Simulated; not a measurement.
**Geometry relaxation, with input and output: Hf8O19 (part 1 of 6)**

Hf8O19 (slab, 27 atoms in the cell), computed with DFT PBE+D3(BJ), scalar-relativistic, plane waves, PAW, no spin polarisation.

The structure derives from an entry of the Crystallography Open Database. The input holds or restrains some coordinates. It belongs to a series of runs on one base structure; here: 1 O3 a cell, donor, over a bridge O-Hf site.

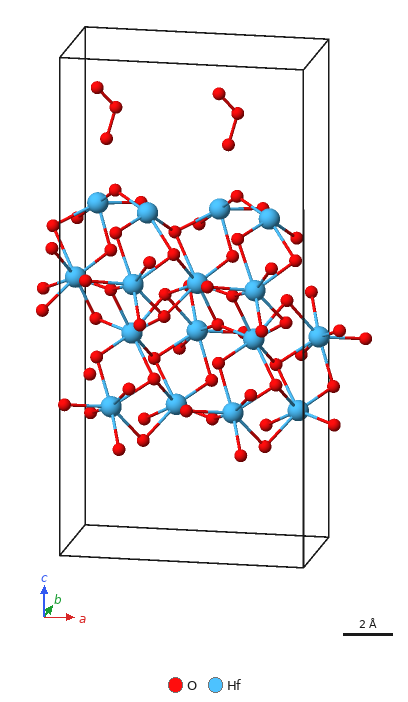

*The structure as given in the input (ball-and-stick view of the 2 × 1 repeat of the cell, with the vacuum cut short, seen slightly off an axis; bonded neighbours outside the cell are drawn too). An atom can appear more than once, as a periodic image.*

Key numbers

```tsv
quantity	value
outcome	converged under the restraints of the input
electrons treated	322
free energy	−136585.5645 eV
work function, top face	6.89 eV
work function, bottom face	8.20 eV
Fermi energy	0.571 eV
gap on the k-point mesh	none (metallic)
final volume	798.84 Å³
work function (upper face)	6.89 eV
largest force (length of the vector) at the end, held atoms and coordinates included	2.211 eV/Å
hardware	4 threads of Intel Xeon (Granite Rapids), 32 GiB of memory available, shared host
wall time	19 min (CPU time 74 min)
peak memory	3.3 GiB
```

Notes

The electronic state found may not be the lowest one. Notes on the run: the exchange-correlation potential is rough where the density is thin. Spin–orbit coupling is left out, which matters for Hf.

Input
```yaml
crystal:
  lattice:
    - [5.1260959497, 0.0, 0.0]
    - [0.0, 5.2021810367, 0.0]
    - [0.0, 0.0, 29.9563087171]
  atoms:
    - { symbol: O, position: [0.634792214, 0.2419181659, 0.2670556001] }
    - { symbol: O, position: [0.5361300047, 0.7580818341, 0.2743341231] }
    - { symbol: O, position: [0.1832406024, 0.3358219386, 0.2983175276] }
    - { symbol: Hf, position: [0.8445046142, 0.5424419734, 0.3070653837] }
    - { symbol: Hf, position: [0.4118787138, 0.0424419734, 0.3216653991] }
    - { symbol: O, position: [0.0731427257, 0.8358219386, 0.3304132552] }
    - { symbol: O, position: [0.7202533234, 0.2580818341, 0.3543966597] }
    - { symbol: O, position: [0.6215911141, 0.7419181659, 0.3616751828] }
    - { symbol: O, position: [0.2687017118, 0.1641780614, 0.3856585872] }
    - { symbol: Hf, position: [0.9299657236, 0.9575580266, 0.3944064434] }
    - { symbol: Hf, position: [0.4973398232, 0.4575580266, 0.4090064588] }
    - { symbol: O, position: [0.1586038351, 0.6641780614, 0.4177543149] }
    - { symbol: O, position: [0.8059421508, 0.2460644756, 0.4443044145] }
    - { symbol: O, position: [0.7067390629, 0.7615641028, 0.452499278] }
    - { symbol: O, position: [0.3491442918, 0.3320972272, 0.4746456159] }
    - { symbol: Hf, position: [0.017536824, 0.5413109571, 0.4806261378] }
    - { symbol: Hf, position: [0.5904579039, 0.0520260042, 0.4964128316] }
    - { symbol: O, position: [0.2455561648, 0.8350207947, 0.5080449264] }
    - { symbol: O, position: [0.8783700684, 0.2748950979, 0.5317376881] }
    - { symbol: O, position: [0.7865196878, 0.7638675764, 0.5417652133] }
    - { symbol: O, position: [0.4223972359, 0.1807702232, 0.5624471225] }
    - { symbol: Hf, position: [0.1146507211, 0.9534605459, 0.5689322485] }
    - { symbol: Hf, position: [0.6193642493, 0.4853911014, 0.5795719535] }
    - { symbol: O, position: [0.3129571322, 0.6861992325, 0.6003808039] }
    - { symbol: O, position: [0.2138039266, 0.8198298892, 0.6668108844] }
    - { symbol: O, position: [0.2814270205, 0.8636433462, 0.710047186] }
    - { symbol: O, position: [0.1461808328, 0.7760164322, 0.7405549502] }
basis:
  ecutwfc: 420
kpoints:
  mp_grid: { grid: [3, 3, 1] }
hamiltonian:
  xc: pbe
  dispersion: d3bj
scf:
  occupations: { method: gaussian, width: 0.05 }
output:
  forces: true
  eigenvalues: true
  write_density: true
  write_potential: true
  elf: true
  volumetric_format: npy
relax:
  adjacent_minimum: "off"
  f_tol: 0.04
  max_steps: 100
  constraints: [{ sites: [0, 1, 2, 3, 4, 5, 6, 7, 8, 9, 10, 11] }]
efield:
  axis: 3
  dipole_correction: true
  ramp_width: 0.04
```

Run as:
```bash
dft run input.yaml --threads 4 --pin off --max-ram 10240MiB --backend cpu --events-out ev --progress --plain --runs-dir out
```

What the program printed
```
Engine: dft, x86_64-unknown-linux-gnu
Pseudopotentials: kind: paw
Pseudopotential: O, paw, valence charge 6, recommended cutoff 420 eV (normal), O.paw
Pseudopotential: Hf, paw, valence charge 26, recommended cutoff 420 eV (normal), Hf.paw
Functional definition: PBE
  parameter kappa = 0.804
  parameter beta = 0.06672455060314922
  exchange = pbe_x(kappa = kappa, mu = beta*pi^2/3)
  correlation = pbe_c(beta = beta)
Crystal: 27 atoms, lattice volume = 798.841 Å³
Basis set: ecut = 420 eV, 15645 PW (Γ), exchange–correlation on 72×72×432 points (8 copies of the dense FFT grid, shifted against one another)
Bands: 194, of which v1, the nominal top of the filled ones, is band 161 counted from 1 (160 counted from 0)
Symmetry: 1 space group operations
Space group: P1 (ITA 1), of the structure as read, at distance tolerance 9.3e-5 Å
k-points: 5 of 9 (time reversal used)
Non-local potential: O, projectors of the file, l = 0: 2, l = 1: 2, l = 2: 1
Non-local potential: Hf, projectors of the file, l = 0: 3, l = 1: 2, l = 2: 2, l = 3: 3
PAW form: soft (Blöchl's): semilocal exchange-correlation on the pseudo side does not see the compensation charge
PAW one-centre angular grid: O, 110 points (default); XC on 64 Gauss nodes
PAW one-centre angular grid: Hf, 590 points (default); XC on 64 Gauss nodes
Initial density: superposition of atomic densities (neutral atoms: chi_scale 0, normalization atom), corrected by the library's trained network
Initial wavefunctions: pseudopotential atomic-orbital guess
Functional: x = pbe(κ = 0.804, μ = 0.2195149727645171), c = pbe(β = 0.06672455060314922)
SCF iter   1: F=—  HF=-136579.455295 eV  |F-HF|=—  |Δ(HF+E_count)|=         —  Δρ=1.20e-2  dr2=5.44e0  ethr=1.77e-3  p=0.257 e·Å  D=5.82e-2 V/Å  ΔV_dip=-1.74 eV  dr2_dipole=2.97e0  V_vac-E_F(+/−)=6.44/8.18 eV  ⟨swp⟩=6.2  Hψ=3743  notcnv=0  defer=84
efield: sawtooth ramp at fractional position 0.9838 (placed from the atoms, in the widest stretch of the axis that holds none; the zero of the levels goes with the place), width 0.0400; the density the first Hamiltonian is built on has a dipole p = 0.257 e·Å; the dipole correction subtracts the counter field D = 5.82e-2 V/Å, which shifts the + side's vacuum level by -1.74 eV against the − side's; the planar-averaged density in the ramp window peaks in size at 1.1e-5 e/Å³
preconditioner: auto → LDOS  [insulator: Δε(μ)=0.057 eV  Ē_g=17.108 eV  σ=0.050 eV  W_gap=0.58  n_scr=158 (ndim 8)  ℏωp=23.0 eV  f_vac=0.573  D(μ)=10.37/eV (n_scr^D=50)  ε∞_Penn≈2.8  β→1.0]
SCF iter   2: F=—  HF=-136579.392184 eV  |F-HF|=—  |Δ(HF+E_count)|=   6.31e-2  Δρ=2.97e-2  dr2=2.48e1  ethr=1.69e-3  p=0.292 e·Å  D=6.61e-2 V/Å  ΔV_dip=-1.98 eV  dr2_dipole=1.54e1  V_vac-E_F(+/−)=6.18/8.16 eV  ⟨swp⟩=2.0  Hψ=1567  notcnv=0  defer=136  recentre
SCF iter   3: F=—  HF=-136579.258135 eV  |F-HF|=—  |Δ(HF+E_count)|=   1.34e-1  Δρ=8.65e-3  dr2=3.50e0  ethr=1.69e-3  p=0.253 e·Å  D=5.74e-2 V/Å  ΔV_dip=-1.72 eV  dr2_dipole=2.31e0  V_vac-E_F(+/−)=6.40/8.12 eV  ⟨swp⟩=2.0  Hψ=1145  notcnv=0  defer=136
SCF iter   4: F=—  HF=-136579.208698 eV  |F-HF|=—  |Δ(HF+E_count)|=   4.94e-2  Δρ=6.99e-3  dr2=9.20e-1  ethr=1.09e-3  p=0.268 e·Å  D=6.07e-2 V/Å  ΔV_dip=-1.82 eV  dr2_dipole=3.01e-1  V_vac-E_F(+/−)=6.28/8.10 eV  ⟨swp⟩=2.0  Hψ=1138  notcnv=0  defer=136
SCF iter   5: F=—  HF=-136579.149841 eV  |F-HF|=—  |Δ(HF+E_count)|=   5.89e-2  Δρ=3.83e-3  dr2=3.41e-1  ethr=2.86e-4  p=0.273 e·Å  D=6.19e-2 V/Å  ΔV_dip=-1.85 eV  dr2_dipole=8.93e-2  V_vac-E_F(+/−)=6.25/8.10 eV  ⟨swp⟩=2.0  Hψ=1441  notcnv=0  defer=136
SCF iter   6: F=—  HF=-136579.130444 eV  |F-HF|=—  |Δ(HF+E_count)|=   1.94e-2  Δρ=1.06e-3  dr2=1.50e-2  ethr=1.06e-4  p=0.290 e·Å  D=6.57e-2 V/Å  ΔV_dip=-1.97 eV  dr2_dipole=1.94e-3  V_vac-E_F(+/−)=6.14/8.11 eV  ⟨swp⟩=2.0  Hψ=1092  notcnv=0  defer=136
SCF iter   7: F=—  HF=-136579.138828 eV  |F-HF|=—  |Δ(HF+E_count)|=   8.38e-3  Δρ=1.46e-3  dr2=4.38e-2  ethr=4.65e-6  p=0.297 e·Å  D=6.72e-2 V/Å  ΔV_dip=-2.01 eV  dr2_dipole=1.19e-2  V_vac-E_F(+/−)=6.11/8.12 eV  ⟨swp⟩=2.2  Hψ=1291  notcnv=0  defer=136
SCF iter   8: F=—  HF=-136579.139471 eV  |F-HF|=—  |Δ(HF+E_count)|=   6.43e-4  Δρ=7.23e-4  dr2=7.51e-3  ethr=4.65e-6  p=0.295 e·Å  D=6.67e-2 V/Å  ΔV_dip=-2.00 eV  dr2_dipole=2.05e-3  V_vac-E_F(+/−)=6.13/8.13 eV  ⟨swp⟩=2.0  Hψ=1421  notcnv=0  defer=136
SCF iter   9: F=—  HF=-136579.139026 eV  |F-HF|=—  |Δ(HF+E_count)|=   4.45e-4  Δρ=3.04e-4  dr2=1.20e-3  ethr=2.33e-6  p=0.294 e·Å  D=6.65e-2 V/Å  ΔV_dip=-1.99 eV  dr2_dipole=7.15e-5  V_vac-E_F(+/−)=6.13/8.13 eV  ⟨swp⟩=2.0  Hψ=1421  notcnv=0  defer=136
SCF iter  10: F=—  HF=-136579.139095 eV  |F-HF|=—  |Δ(HF+E_count)|=   6.84e-5  Δρ=1.94e-4  dr2=4.73e-4  ethr=3.74e-7  p=0.294 e·Å  D=6.65e-2 V/Å  ΔV_dip=-1.99 eV  dr2_dipole=3.73e-5  V_vac-E_F(+/−)=6.13/8.13 eV  ⟨swp⟩=2.2  Hψ=1144  notcnv=0  defer=136
SCF iter  11: F=—  HF=-136579.139297 eV  |F-HF|=—  |Δ(HF+E_count)|=   2.02e-4  Δρ=1.50e-4  dr2=3.81e-4  ethr=1.47e-7  p=0.294 e·Å  D=6.66e-2 V/Å  ΔV_dip=-1.99 eV  dr2_dipole=1.49e-4  V_vac-E_F(+/−)=6.13/8.13 eV  ⟨swp⟩=2.0  Hψ=1254  notcnv=0  defer=136
SCF iter  12: F=—  HF=-136579.139317 eV  |F-HF|=—  |Δ(HF+E_count)|=   2.03e-5  Δρ=8.24e-5  dr2=7.08e-5  ethr=1.18e-7  p=0.294 e·Å  D=6.65e-2 V/Å  ΔV_dip=-1.99 eV  dr2_dipole=4.96e-8  V_vac-E_F(+/−)=6.13/8.13 eV  ⟨swp⟩=1.4  Hψ=984  notcnv=0  defer=136
SCF iter  13: F=-136579.139351 eV  HF=-136579.139340 eV  |F-HF|=1.11e-5  |Δ(HF+E_count)|=   2.25e-5  Δρ=4.76e-5  dr2=2.36e-5  ethr=1.24e-8  p=0.293 e·Å  D=6.65e-2 V/Å  ΔV_dip=-1.99 eV  dr2_dipole=1.38e-7  V_vac-E_F(+/−)=6.13/8.13 eV  ⟨swp⟩=24.0  Hψ=11770  notcnv=0
SCF 1 converged in 13 iterations: F = -136579.139351 eV  dr2 = 2.36e-5
  greatest PAW one-centre occupation: 0.999 electrons in one spin orbital (limit 2), on the Hf atom at site 15 (counted from 0), in its partial waves of l = 0
relax step   1: F+E_penalty+E_count = -136579.13935103 eV  Δ(F+E_penalty+E_count) = +0.000e0 eV  max|allowed force component| = 1.821e0 eV/Å  Δτ_max = 0.0000 Å  (13 SCF iters, dr2 threshold 4.00e-5 eV, accepted)
Initial density: handed on by an earlier stage of this run
Initial wavefunctions: those handed on with the density
iter 1 solved again at ethr=2.23e-4 eV; its pass at ethr=3.10e-3 eV (dr2=7.19e-1 eV) is discarded
SCF iter   1: F=—  HF=-136579.603613 eV  |F-HF|=—  |Δ(HF+E_count)|=         —  Δρ=1.33e-2  dr2=7.37e-1  ethr=2.23e-4  p=0.293 e·Å  D=6.65e-2 V/Å  ΔV_dip=-1.99 eV  dr2_dipole=2.19e-1  V_vac-E_F(+/−)=6.15/8.14 eV  ⟨swp⟩=1.8  Hψ=3510  notcnv=0  defer=133
efield: sawtooth ramp at fractional position 0.9838 (handed on by an earlier solve), width 0.0400; the density the first Hamiltonian is built on has a dipole p = 0.293 e·Å; the dipole correction subtracts the counter field D = 6.65e-2 V/Å, which shifts the + side's vacuum level by -1.99 eV against the − side's; the planar-averaged density in the ramp window peaks in size at 2.1e-6 e/Å³
preconditioner: auto → LDOS  [insulator: Δε(μ)=0.072 eV  Ē_g=17.071 eV  σ=0.050 eV  W_gap=0.69  n_scr=158 (ndim 8)  ℏωp=23.0 eV  f_vac=0.574  D(μ)=9.55/eV (n_scr^D=46)  ε∞_Penn≈2.8  β→1.0]
SCF iter   2: F=—  HF=-136579.524995 eV  |F-HF|=—  |Δ(HF+E_count)|=   7.86e-2  Δρ=5.56e-3  dr2=1.83e-1  ethr=2.23e-4  p=0.265 e·Å  D=6.01e-2 V/Å  ΔV_dip=-1.80 eV  dr2_dipole=2.49e-4  V_vac-E_F(+/−)=6.33/8.13 eV  ⟨swp⟩=3.0  Hψ=1732  notcnv=0  defer=133
SCF iter   3: F=—  HF=-136579.506421 eV  |F-HF|=—  |Δ(HF+E_count)|=   1.86e-2  Δρ=2.09e-3  dr2=4.05e-2  ethr=5.68e-5  p=0.264 e·Å  D=5.97e-2 V/Å  ΔV_dip=-1.79 eV  dr2_dipole=1.34e-3  V_vac-E_F(+/−)=6.33/8.12 eV  ⟨swp⟩=2.6  Hψ=1982  notcnv=0  defer=133
SCF iter   4: F=—  HF=-136579.501440 eV  |F-HF|=—  |Δ(HF+E_count)|=   4.98e-3  Δρ=6.75e-4  dr2=3.11e-3  ethr=1.26e-5  p=0.264 e·Å  D=5.99e-2 V/Å  ΔV_dip=-1.79 eV  dr2_dipole=4.77e-5  V_vac-E_F(+/−)=6.33/8.13 eV  ⟨swp⟩=2.2  Hψ=1590  notcnv=0  defer=133
SCF iter   5: F=—  HF=-136579.501314 eV  |F-HF|=—  |Δ(HF+E_count)|=   1.26e-4  Δρ=2.96e-4  dr2=5.93e-4  ethr=9.67e-7  p=0.264 e·Å  D=5.98e-2 V/Å  ΔV_dip=-1.79 eV  dr2_dipole=2.10e-5  V_vac-E_F(+/−)=6.33/8.13 eV  ⟨swp⟩=2.6  Hψ=1697  notcnv=0  defer=133
SCF iter   6: F=—  HF=-136579.501632 eV  |F-HF|=—  |Δ(HF+E_count)|=   3.18e-4  Δρ=2.26e-4  dr2=4.01e-4  ethr=1.84e-7  p=0.263 e·Å  D=5.96e-2 V/Å  ΔV_dip=-1.79 eV  dr2_dipole=1.11e-5  V_vac-E_F(+/−)=6.34/8.13 eV  ⟨swp⟩=2.6  Hψ=1642  notcnv=0  defer=133
SCF iter   7: F=—  HF=-136579.501689 eV  |F-HF|=—  |Δ(HF+E_count)|=   5.69e-5  Δρ=1.27e-4  dr2=1.31e-4  ethr=1.25e-7  p=0.263 e·Å  D=5.96e-2 V/Å  ΔV_dip=-1.78 eV  dr2_dipole=5.55e-6  V_vac-E_F(+/−)=6.34/8.13 eV  ⟨swp⟩=2.0  Hψ=1468  notcnv=0  defer=133
SCF iter   8: F=-136579.501793 eV  HF=-136579.501750 eV  |F-HF|=4.28e-5  |Δ(HF+E_count)|=   6.14e-5  Δρ=6.03e-5  dr2=2.62e-5  ethr=3.11e-8  p=0.263 e·Å  D=5.95e-2 V/Å  ΔV_dip=-1.78 eV  dr2_dipole=5.52e-7  V_vac-E_F(+/−)=6.34/8.13 eV  ⟨swp⟩=24.0  Hψ=11548  notcnv=0
SCF 2 converged in 8 iterations: F = -136579.501793 eV  dr2 = 2.62e-5
[... from here on the iterations of each SCF are left out, up to the last one ...]
relax step   2: F+E_penalty+E_count = -136579.50179310 eV  Δ(F+E_penalty+E_count) = -3.624e-1 eV  max|allowed force component| = 5.186e-1 eV/Å  Δτ_max = 0.1949 Å  (8 SCF iters, dr2 threshold 1.00e-4 eV, accepted)
[... from here on the SCF iterations and repeated set-up lines of each step are left out, up to the last step ...]
SCF 3 converged in 11 iterations: F = -136579.669340 eV  dr2 = 5.61e-6
relax step   3: F+E_penalty+E_count = -136579.66933976 eV  Δ(F+E_penalty+E_count) = -1.675e-1 eV  max|allowed force component| = 8.038e-1 eV/Å  Δτ_max = 0.1959 Å  (11 SCF iters, dr2 threshold 1.68e-5 eV, accepted)
SCF 4 converged in 10 iterations: F = -136579.856192 eV  dr2 = 2.17e-5
relax step   4: F+E_penalty+E_count = -136579.85619229 eV  Δ(F+E_penalty+E_count) = -1.869e-1 eV  max|allowed force component| = 9.020e-1 eV/Å  Δτ_max = 0.1953 Å  (10 SCF iters, dr2 threshold 5.24e-5 eV, accepted)
SCF 5 converged in 13 iterations: F = -136580.106918 eV  dr2 = 3.83e-5
relax step   5: F+E_penalty+E_count = -136580.10691817 eV  Δ(F+E_penalty+E_count) = -2.507e-1 eV  max|allowed force component| = 1.541e0 eV/Å  Δτ_max = 0.1911 Å  (13 SCF iters, dr2 threshold 1.00e-4 eV, accepted)
SCF 6 converged in 15 iterations: F = -136580.473627 eV  dr2 = 1.68e-5
relax step   6: F+E_penalty+E_count = -136580.47362690 eV  Δ(F+E_penalty+E_count) = -3.667e-1 eV  max|allowed force component| = 2.342e0 eV/Å  Δτ_max = 0.1981 Å  (15 SCF iters, dr2 threshold 1.00e-4 eV, accepted)
SCF 7 converged in 16 iterations: F = -136580.938508 eV  dr2 = 5.96e-5
relax step   7: F+E_penalty+E_count = -136580.93850832 eV  Δ(F+E_penalty+E_count) = -4.649e-1 eV  max|allowed force component| = 2.922e0 eV/Å  Δτ_max = 0.1947 Å  (16 SCF iters, dr2 threshold 1.00e-4 eV, accepted)
SCF 8 converged in 20 iterations: F = -136581.419082 eV  dr2 = 1.05e-5
relax step   8: F+E_penalty+E_count = -136581.41908236 eV  Δ(F+E_penalty+E_count) = -4.806e-1 eV  max|allowed force component| = 3.011e0 eV/Å  Δτ_max = 0.1945 Å  (20 SCF iters, dr2 threshold 1.00e-4 eV, accepted)
SCF 9 converged in 27 iterations: F = -136581.932826 eV  dr2 = 2.23e-5
relax step   9: F+E_penalty+E_count = -136581.93282634 eV  Δ(F+E_penalty+E_count) = -5.137e-1 eV  max|allowed force component| = 2.065e0 eV/Å  Δτ_max = 0.1966 Å  (27 SCF iters, dr2 threshold 1.00e-4 eV, accepted)
SCF 10 converged in 17 iterations: F = -136582.403000 eV  dr2 = 4.60e-5
relax step  10: F+E_penalty+E_count = -136582.40300007 eV  Δ(F+E_penalty+E_count) = -4.702e-1 eV  max|allowed force component| = 1.561e0 eV/Å  Δτ_max = 0.1949 Å  (17 SCF iters, dr2 threshold 1.00e-4 eV, accepted)
SCF 11 converged in 16 iterations: F = -136582.808089 eV  dr2 = 6.45e-5
relax step  11: F+E_penalty+E_count = -136582.80808930 eV  Δ(F+E_penalty+E_count) = -4.051e-1 eV  max|allowed force component| = 1.290e0 eV/Å  Δτ_max = 0.1906 Å  (16 SCF iters, dr2 threshold 1.00e-4 eV, accepted)
SCF 12 converged in 28 iterations: F = -136583.138374 eV  dr2 = 5.85e-5
relax step  12: F+E_penalty+E_count = -136583.13837378 eV  Δ(F+E_penalty+E_count) = -3.303e-1 eV  max|allowed force component| = 9.578e-1 eV/Å  Δτ_max = 0.1985 Å  (28 SCF iters, dr2 threshold 1.00e-4 eV, accepted)
SCF 13 converged in 24 iterations: F = -136583.472128 eV  dr2 = 7.21e-5
relax step  13: F+E_penalty+E_count = -136583.47212813 eV  Δ(F+E_penalty+E_count) = -3.338e-1 eV  max|allowed force component| = 9.856e-1 eV/Å  Δτ_max = 0.1965 Å  (24 SCF iters, dr2 threshold 1.00e-4 eV, accepted)
SCF 14 converged in 41 iterations: F = -136583.829478 eV  dr2 = 7.10e-5
relax step  14: F+E_penalty+E_count = -136583.82947837 eV  Δ(F+E_penalty+E_count) = -3.574e-1 eV  max|allowed force component| = 1.077e0 eV/Å  Δτ_max = 0.1950 Å  (41 SCF iters, dr2 threshold 1.00e-4 eV, accepted)
SCF 15 converged in 20 iterations: F = -136584.183139 eV  dr2 = 2.39e-5
relax step  15: F+E_penalty+E_count = -136584.18313902 eV  Δ(F+E_penalty+E_count) = -3.537e-1 eV  max|allowed force component| = 1.475e0 eV/Å  Δτ_max = 0.1975 Å  (20 SCF iters, dr2 threshold 1.00e-4 eV, accepted)
SCF 16 converged in 18 iterations: F = -136584.537922 eV  dr2 = 5.83e-5
relax step  16: F+E_penalty+E_count = -136584.53792208 eV  Δ(F+E_penalty+E_count) = -3.548e-1 eV  max|allowed force component| = 1.074e0 eV/Å  Δτ_max = 0.1939 Å  (18 SCF iters, dr2 threshold 1.00e-4 eV, accepted)
SCF 17 converged in 20 iterations: F = -136584.805229 eV  dr2 = 4.16e-5
relax step  17: F+E_penalty+E_count = -136584.80522891 eV  Δ(F+E_penalty+E_count) = -2.673e-1 eV  max|allowed force component| = 6.272e-1 eV/Å  Δτ_max = 0.1949 Å  (20 SCF iters, dr2 threshold 1.00e-4 eV, accepted)
SCF 18 converged in 26 iterations: F = -136584.951579 eV  dr2 = 6.07e-5
relax step  18: F+E_penalty+E_count = -136584.95157895 eV  Δ(F+E_penalty+E_count) = -1.464e-1 eV  max|allowed force component| = 3.787e-1 eV/Å  Δτ_max = 0.2000 Å  (26 SCF iters, dr2 threshold 1.00e-4 eV, accepted)
SCF 19 converged in 27 iterations: F = -136584.962698 eV  dr2 = 3.86e-5
relax step  19: F+E_penalty+E_count = -136584.96269787 eV  Δ(F+E_penalty+E_count) = -1.112e-2 eV  max|allowed force component| = 9.013e-1 eV/Å  Δτ_max = 0.1950 Å  (27 SCF iters, dr2 threshold 4.89e-5 eV, accepted)
SCF 20 converged in 21 iterations: F = -136584.997752 eV  dr2 = 4.78e-5
relax step  20: F+E_penalty+E_count = -136584.99775205 eV  Δ(F+E_penalty+E_count) = -3.505e-2 eV  max|allowed force component| = 2.116e-1 eV/Å  Δτ_max = 0.1023 Å  (21 SCF iters, dr2 threshold 1.00e-4 eV, accepted)
SCF 21 converged in 25 iterations: F = -136585.001426 eV  dr2 = 1.73e-6
relax step  21: F+E_penalty+E_count = -136585.00142642 eV  Δ(F+E_penalty+E_count) = -3.674e-3 eV  max|allowed force component| = 1.162e-1 eV/Å  Δτ_max = 0.1235 Å  (25 SCF iters, dr2 threshold 2.80e-6 eV, accepted)
SCF 22 converged in 32 iterations: F = -136585.004294 eV  dr2 = 6.87e-8
```
